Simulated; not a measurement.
# ZnS (F-43m): H_S, q = 0, part 2 of 2

Wanted: the geometry of H_S at charge 0 in ZnS (F-43m), and the states that it brings. We take a cell of 54 host atoms with 1 S taken out and 1 H put in.

Plane-wave PAW DFT, r2SCAN; relaxation and single points of a defect supercell.

So far: The starting structure; Geometry, r2SCAN.

### 2. Geometry, r2SCAN (continued)

Level of this step: plane-wave PAW DFT, r2SCAN; relaxation of all atoms of a defect supercell; PAW set soft_1.

Step by step:

```csv
step,energy less that of the first step (eV),largest force component (eV/Å)
1,0.0000,0.7735
2,-0.5315,0.4777
3,-0.8270,0.5175
4,-1.0000,0.2611
5,-1.0619,0.3483
6,-1.1218,0.1374
7,-1.1806,0.1327
8,-1.1996,0.2928
9,-1.2418,0.0545
10,-1.2418,0.0541
11,-1.2483,0.0621
12,-1.2515,0.0341
13,-1.2521,0.0206
14,-1.2524,0.0092
```

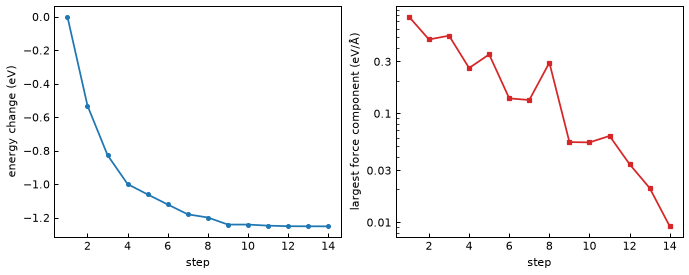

Energy and largest force along the relaxation.

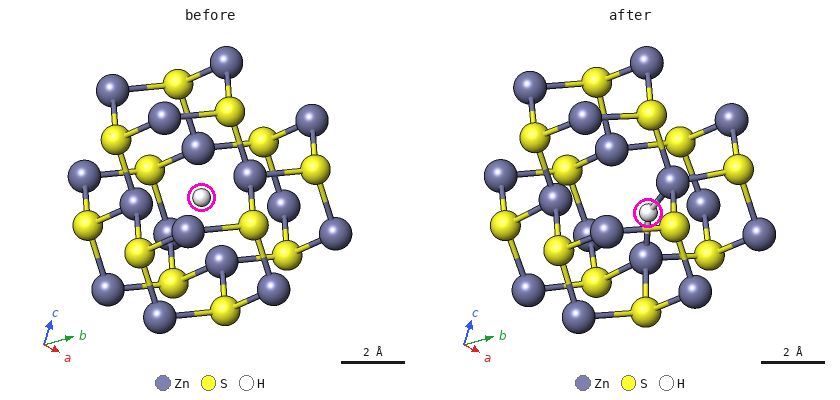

Before and after: the atoms that start within 5 Å of the centre. H10, which moves most, is ringed if it is among them.

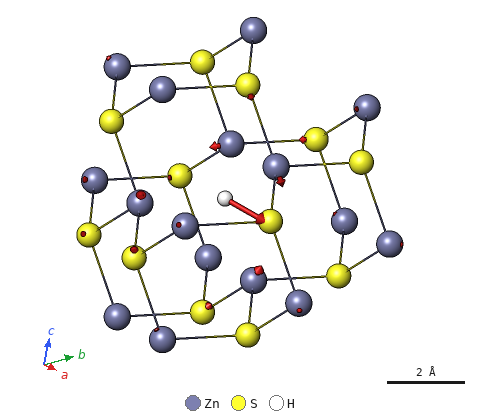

Displacements in the relaxation from the typed sites near the centre, exaggerated, the mean shift taken out; the longest in the cell stands for 1.01 Å.

The atoms that moved most (Å, from the sites as typed, ahead of the random displacement, the mean shift of all atoms taken out):

```csv
atom,dx,dy,dz,length
H10,0.038,0.038,1.010,1.012
Zn33,0.174,0.174,0.064,0.254
Zn17,-0.158,0.120,-0.133,0.239
Zn29,0.120,-0.158,-0.133,0.239
Zn35,-0.136,-0.136,0.126,0.230
S8,0.100,0.100,0.072,0.159
S22,0.085,-0.087,-0.097,0.155
S52,-0.086,0.085,-0.097,0.155
```

The largest force component ends at 0.0092 eV/Å, within the tolerance of 0.02 eV/Å. The energy fell by 1.25 eV, counted from the randomly displaced start.

Neighbours of H10 at the end:

```
atom  distance (Å)
Zn35         1.723
Zn33         1.760
Zn29         3.022
Zn17         3.022
 S28         3.182
 S16         3.183
 S26         3.213
 S14         3.213
```

### 3. Single point

The relaxed structure is kept and the sampling changed to a 2×2×2 shifted mesh. This run also reports how far each state near the gap is spread, and the spin density at the nuclei.

The sampling is now a 2×2×2 shifted mesh.

Input file q0_M1.point/input.yaml:

```yaml
crystal:
  checkpoint: "../q0_M1.relax.run"
  host: checkpoint
basis:
  ecutwfc: 500
  xc_grid: 2
hamiltonian:
  xc: r2scan
  pseudopotentials: { kind: paw, paw: { folder: soft_1 } }
kpoints:
  mp_grid: { grid: [2, 2, 2], shift: [0.5, 0.5, 0.5] }
magnetization:
  spin_polarized: true
  initial_magnetization: 1
  spin_locking: { lock_magnetization: hard }
scf:
  occupations: { method: fermi_dirac, width: 0.01 }
  max_iter: 80
output:
  forces: true
  eigenvalues: true
  charged_corrections:
    epsilon: 6.09
    static_epsilon: 9.21
    defect_position: [0.25, 0.583333, 0.583333]
  eigenstates: { localisation: true }
  populations: true
  efg: {}
checkpoint:
  read: "../q0_M1.relax.run"
  write: "../q0_M1.point.run"
  compress: false
  write_wavefunctions: false
  write_every: 100000
```

Launch:

```sh
dft run input.yaml --threads 4 --pin off --max-ram 15073MiB --backend cpu --events-out ev --progress --plain --runs-dir out
```

Numbers of over 12 decimals in the logs are rounded to 6 here.

The log of the run:

```text
[...]
crystal.checkpoint: the structure is that of <dir>, a `relax` run, at its step 14: its result, under r2scan at a charge of 0 e; 54 atoms read, 0 with a starting moment; crystal.structure_sha256 for this input is
[...]
Crystal: 54 atoms, lattice volume = 1057.178 Å³
Basis set: ecut = 500 eV, 26813 PW (Γ), exchange–correlation on 180×180×180 points (8 copies of the dense FFT grid, shifted against one another)
Bands: 295, of which v1, the nominal top of the filled ones, is band 241 counted from 1 (240 counted from 0)
Symmetry: 1 space group operations
[...]
k-points: 4 of 8 (time reversal used)
[...]
Stability of the state it starts from, as read at its close in the collinear treatment: not read, because the mixer in use, unlike msr1, does not test its closes by its own steps (another_mixer); its run was given moments
Starting moments: Σ|m| = 1 μB on 54 of 54 sites; this step starts from the density that it was given
[...]
SCF iter  12: F=-113408.812157 eV  HF=-113408.812157 eV  |F-HF|=9.31e-10  |Δ(HF+E_count)|=   3.46e-9  Δρ=7.14e-7 (↑6.79e-7 ↓7.14e-7)  dr2=1.63e-8  dr2_τ=6.50e-11  dr2_m=1.50e-10  M=1.000 μB ∫|m|=1.102 μB  ethr=6.80e-12  ⟨swp⟩=3.0  Hψ=6029  notcnv=0
SCF 1 converged in 12 iterations: F = -113408.812157 eV  dr2 = 1.63e-8
[...]
this state was not tested for a lower state beside it, because the mixer in use, unlike msr1, does not test its closes by its own steps (another_mixer; see scf.mixing.algorithm and scf.lower_state_search)
SCF converged after 12 iterations
Magnetization: 1.0000 μB (241.0000 up, 240.0000 down)
Absolute magnetization: 1.1170 μB (∫|ρ↑−ρ↓|, with the PAW one-centre terms)
[...]
Per-site moments (μB) at R_I (Å): [(-1.8836906217518185e-5, 0.959777), (0.000862224, 0.961547), (7.307058776441916e-5, 0.959390), [... 51 left out ...]
Free energy (F): -113408.812157 eV
[...]
Internal energy: -113408.812157 eV  (E = F + TS)
E sigma→0 (E₀):  -113408.812157 eV
Fermi energy:    7.446686 (↑ 7.714312, ↓ 6.557132) eV
[...]
--- Forces (eV/Å), atoms counted from 1 ---
  atom   1  Zn     0.02803779     0.02244792     0.02768015
  atom   2  S     -0.03163749    -0.02311436    -0.03413922
  [... 5 atoms left out ...]
  atom   8  S     -0.01585029    -0.01417455    -0.06660945
  [... 1 atom left out ...]
  atom  10  H     -0.08614270    -0.08664637    -0.03423173
  [... 1 atom left out ...]
  atom  12  S     -0.01124857    -0.00955490    -0.02051920
  [... 1 atom left out ...]
  atom  14  S     -0.02019476    -0.01524930    -0.01511451
  [... 2 atoms left out ...]
  atom  17  Zn    -0.00069530     0.10151610    -0.03187351
  [... 4 atoms left out ...]
  atom  22  S     -0.03070837    -0.00426188     0.02891457
  [... 6 atoms left out ...]
  atom  29  Zn     0.10262163    -0.00089382    -0.03406161
  [... 3 atoms left out ...]
  atom  33  Zn     0.04193020     0.04131463     0.09724645
  [... 1 atom left out ...]
  atom  35  Zn     0.00223447     0.00503975     0.01460703
  [... 16 atoms left out ...]
  atom  52  S     -0.00598804    -0.03107191     0.03030104
  [... 2 atoms left out ...]
  max |Σ_I F_I| component: 3.99e-4 eV/Å
--- PAW observables at the nuclei: V_zz in 10²¹ V/m², potentials from the cell's mean, atoms counted from 1 ---
  [... 14 lines on atoms farther from the defect left out ...]
  atom   8  S  V_zz =    +2.750984   η = 0.1456   by run symmetry: allowed
            electrostatic potential = -1632.400072 V   contact ρ = 19866.313436 e/Å³   contact ρ_s (e/Å³): all electrons +0.110245, valence +0.107358
  [... 2 lines on atoms farther from the defect left out ...]
  atom  10  H  V_zz =    +0.968867   η = 0.0453   by run symmetry: allowed
[...]
atom  12  S  V_zz =    +2.406876   η = 0.0170   by run symmetry: allowed
[...]
atom  14  S  V_zz =    -0.809064   η = 0.9999   by run symmetry: allowed
[...]
atom  17  Zn V_zz =    +4.620117   η = 0.8502   by run symmetry: allowed
[...]
atom  22  S  V_zz =    +2.223833   η = 0.2900   by run symmetry: allowed
[...]
atom  29  Zn V_zz =    +4.618295   η = 0.8453   by run symmetry: allowed
[...]
atom  33  Zn V_zz =    +3.587689   η = 0.1682   by run symmetry: allowed
[...]
atom  35  Zn V_zz =    +3.706250   η = 0.2797   by run symmetry: allowed
[...]
atom  52  S  V_zz =    +2.223786   η = 0.2918   by run symmetry: allowed
[...]
--- Band table (eV; the first three rows and the last of 8) ---
[...]
[... further k-points left out ...]
--- Löwdin populations: 54 sites ---
  site symbol       q [e]    m [muB]
     0     Zn     10.6753    -0.0000
     1      S      7.1331     0.0008
  [... 5 atoms left out ...]
     7      S      7.1159     0.0029
  [... 1 atom left out ...]
     9      H      1.5841     0.0275
  [... 1 atom left out ...]
    11      S      7.1191     0.0012
  [... 1 atom left out ...]
    13      S      7.1365     0.0046
  [... 2 atoms left out ...]
    16     Zn     10.8826     0.2215
  [... 4 atoms left out ...]
    21      S      7.1346     0.0151
  [... 6 atoms left out ...]
    28     Zn     10.8827     0.2216
  [... 3 atoms left out ...]
    32     Zn     10.6853     0.0011
  [... 1 atom left out ...]
    34     Zn     10.6809     0.0037
  [... 16 atoms left out ...]
    51      S      7.1347     0.0151
  [... 2 atoms left out ...]
  spilling = 0.010926 (of n_electrons = 481.000000)
```

Run time: 6.4 min. Hardware: 4 threads of Arm Neoverse V2, shared host; peak memory 8 GiB; 25 min of CPU time.

Reading the cycles: dr2 is the Hartree energy of the density residual (eV), the measure of convergence; HF is the Harris–Foulkes estimate of the energy, which meets the free energy F at convergence.

Under r2SCAN at a 2×2×2 shifted mesh the largest force component on this structure is 0.10 eV/Å, so it isn't at rest in these settings.

From eigenstates.tsv, first k-point; energies on the run's zero. The participation number counts the atoms that a state is spread over, of 54; bands count from 0.

```csv
spin,band,energy (eV),occupation,participation,largest share on,share
down,234,4.726,1.00,36.3,S52,0.05
down,235,4.847,1.00,43.2,S32,0.04
down,236,4.890,1.00,37.5,S38,0.05
down,237,4.900,1.00,38.5,S52,0.04
down,238,5.276,1.00,36.6,S20,0.04
down,239,5.290,1.00,37.9,S32,0.04
down,240,7.843,0.00,11.2,Zn17,0.18
down,241,8.698,0.00,41.4,Zn35,0.06
down,242,8.920,0.00,22.4,Zn33,0.12
down,243,9.347,0.00,46.7,Zn31,0.04
down,244,9.423,0.00,13.4,Zn17,0.17
up,235,4.833,1.00,41.8,S32,0.04
up,236,4.880,1.00,37.6,S38,0.05
up,237,4.888,1.00,37.9,S52,0.05
up,238,5.268,1.00,36.2,S20,0.04
up,239,5.271,1.00,36.8,S32,0.04
up,240,6.981,1.00,8.3,Zn17,0.22
up,241,8.593,0.00,36.5,Zn35,0.07
up,242,8.893,0.00,25.6,Zn33,0.11
up,243,9.073,0.00,8.7,Zn17,0.22
up,244,9.337,0.00,48.0,Zn31,0.03
up,245,9.563,0.00,47.6,Zn41,0.05
```

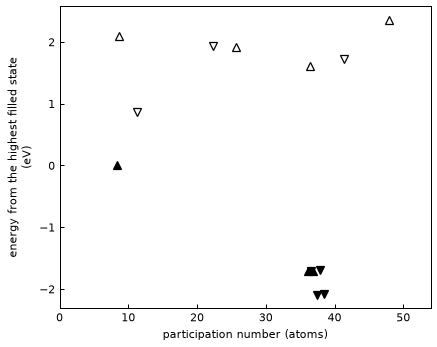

States next to the filling edge at the first k-point: energy against spread. Filled marks are occupied, open marks empty; triangles up and down are the spins.

Under r2SCAN at the first k-point of a 2×2×2 shifted mesh, the highest filled state is spin up, spread over 8 of 54 atoms, and the lowest empty one, 0.86 eV above it, is spin down, spread over 11 of 54 atoms.

Valence electrons by atom (Löwdin), nearest atoms first, with the excess over far atoms of the same element, which can also hold differences between inequivalent host sites (the log counts sites from 0):

```
atom  distance from the centre (Å)  electrons  excess
 H10                          1.01      1.584       -
Zn33                          2.18     10.685   0.009
Zn17                          2.26     10.883   0.206
Zn29                          2.26     10.883   0.206
Zn35                          2.26     10.681   0.004
  S8                          3.67      7.116  -0.019
 S12                          3.69      7.119  -0.015
 S52                          3.69      7.135   0.000
```

The largest moments in the atoms' spheres: Zn29 0.06, Zn17 0.06, H10 0.04, S46 0.03, S4 0.03, S6 0.03 μB.

Contact couplings A = (2/3) μ0 ge μB gN μN ρs / (2S h), for each element's most abundant magnetic isotope:

```csv
atom,isotope,distance from the centre (Å),contact spin density (e/Å³),A (MHz)
Zn29,67Zn,2.26,7.43,308.6
Zn17,67Zn,2.26,7.42,308.3
H10,1H,1.01,0.153,101.3
Zn35,67Zn,2.26,0.716,29.7
S46,33S,3.86,0.560,28.5
S4,33S,3.86,0.560,28.5
S6,33S,3.84,0.530,27.0
S48,33S,3.84,0.530,27.0
Zn49,67Zn,5.86,0.355,14.8
Zn19,67Zn,5.86,0.355,14.7
```

From the caveats of place-levels on the r2SCAN run of this state at a 2×2×2 shifted mesh, each cut to its opening words:

- charge 0 (1 μB): flagged: stability check not made

### 4. Results

```yaml
charge: 0
total_moment: 1.00 μB, locked in the input
energy_gained_in_the_first_finished_relaxation_of_this_state_as_set_up: 1.25 eV, from the randomly displaced start
largest_displacement_from_the_ideal_sites: 1.01 Å
neighbours_of_h10: Zn 1.72, Zn 1.76, Zn 3.02, Zn 3.02, S 3.18, S 3.18, S 3.21, S 3.21 Å
move_of_h10_off_its_site: 1.01 Å
highest_filled_state_at_the_first_k_point: spin up, spread over 8 of 54 atoms
lowest_empty_state_at_the_first_k_point: 0.86 eV above it, spin down, spread over 11 of 54 atoms
largest_contact_hyperfine_coupling: 309 MHz (67Zn, Zn29)
```

**Reading.** At charge 0 the cell relaxes by 1.25 eV from its start (a figure that depends in part on that start) in its first finished relaxation; after the last one (r2SCAN) atoms stand up to 1.01 Å from the ideal sites; at the first k-point the highest filled state is spread over 8 of 54 atoms and the lowest empty one lies 0.86 eV above it. place-levels (r2SCAN) holds charge 0 at 1 μB, and puts (+1/0) at 2.42 eV (no change of the lowest state) and (0/−1) at 1.69 eV (no change of the lowest state) above the valence top, with a gap of 2.70 eV. The energy fell by 1.252 eV from the randomly displaced start; against the sites as typed, H10 ends farthest off, by 1.01 Å, once the mean shift is taken out. H10 ends 1.01 Å from where it was put, so the defect's name tells the start alone. What this leaves open: r2SCAN makes the gap too small and tends to spread out bound carriers; force components of up to 0.10 eV/Å remain in a run at the final settings.

[Logs are printed without paths, hosts, clocks, repeated set-up lines and the standing remarks that a program may print on its own settings, such as how far it seeks lower states.]

[Hosts, paths, dates, database ids (printed as entryN), source tags and the programs' standing remarks are cut or masked in the printed files.]

[A defect's name tells the site on which it was built; relaxed atoms can leave that site.]

[For some hosts the program warned that the k-mesh of the response run may be too coarse for force constants and the static dielectric constant; such warnings are not shown here.]
